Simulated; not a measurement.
## YS (Fm-3m): heat capacity C_V against temperature, fitted and tested on a withheld row

System: YS (Fm-3m), 1 Y and 1 S in the cell. Cell as run: a = 3.860, b = 3.860, c = 3.860 Å, angles 60.0, 60.0, 60.0°, 2 atoms. From the study “Lattice dynamics of YS (Fm-3m)”.

Method: DFT PBEsol, scalar-relativistic, plane waves, norm-conserving pseudopotentials. Settings shared by all rows: cutoff 979.61 eV, 12×12×12 k-mesh, 4×4×4 q-mesh, Methfessel-Paxton occupations, smearing width 0.15 eV. The phonon runs are without spin polarisation, although the cell has an odd electron count. These are harmonic frequencies at zero temperature: anharmonic shifts, linewidths and thermal expansion are left out.

Harmonic thermodynamic functions per atom, from the density of states. Interpolated from a 4×4×4 q mesh.

Results; the value marked ? is withheld:

```tsv
temperature (K)	heat capacity C_V (J/mol-atom/K)
0	0.00
50	5.74
100	13.36
200	20.51
300	22.77
400	23.67
500	?
600	24.36
700	24.51
800	24.61
900	24.68
1000	24.73
```

**Question.** Fit the rows given and predict the heat capacity C_V at temperature = 500 K.

**Law.** At high temperature the harmonic heat capacity approaches 3R as C_V = 3R (1 − Θ²/20T² + b/T⁴), a parabola in 1/T², with Θ the second-moment Debye temperature. Only rows above 0.85 × 3R are used. In symbols, C_V = c0 + c1 w + c2 w², w = 10⁴/T², with heat capacity C_V in J/mol-atom/K.

**Fit.** Least squares on 7 rows gives c0 = 24.9409, c1 = -21.3815 and c2 = 16.6002.

```tsv
temperature (K)	w	computed	fit	computed − fit
300	0.11111	22.77	22.770	0.000
400	0.0625	23.67	23.669	0.001
600	0.027778	24.36	24.360	0.000
700	0.020408	24.51	24.511	-0.001
800	0.015625	24.61	24.611	-0.001
900	0.012346	24.68	24.679	0.001
1000	0.01	24.73	24.729	0.001
```

The intercept, 24.94, stands against 3R = 24.94 J/(mol K). From the linear term, Θ = √(−20 × 10⁴ c1 / c0) = 414 K.

**Prediction.** At temperature = 500 K, w = 0.04, so the law predicts 24.112 J/mol-atom/K. The computed value is 24.12 J/mol-atom/K, 0.008 above the prediction (under 0.1 % of it). The row lies between fitted rows, so this is an interpolation.

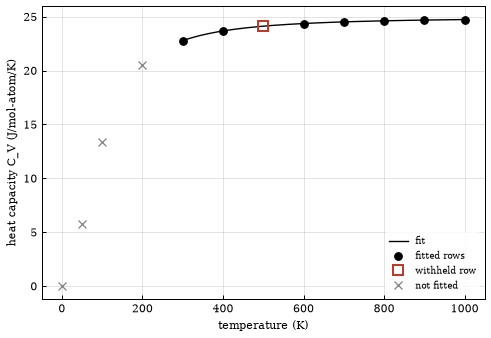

The rows, the fitted law and the withheld row.

Measured cost: 9.5 min on 4 threads of Arm Neoverse V2, shared host (DFPT phonons, PBEsol, YS, 2 atoms, k-mesh 12×12×12, cutoff 979.6 eV, q-mesh 4×4×4).

[Logs are printed without paths, hosts, clocks, repeated set-up lines and the standing remarks that a program may print on its own settings, such as how far it seeks lower states.]

[Hosts, paths, dates, database ids (printed as entryN), source tags and the programs' standing remarks are cut or masked in the printed files.]
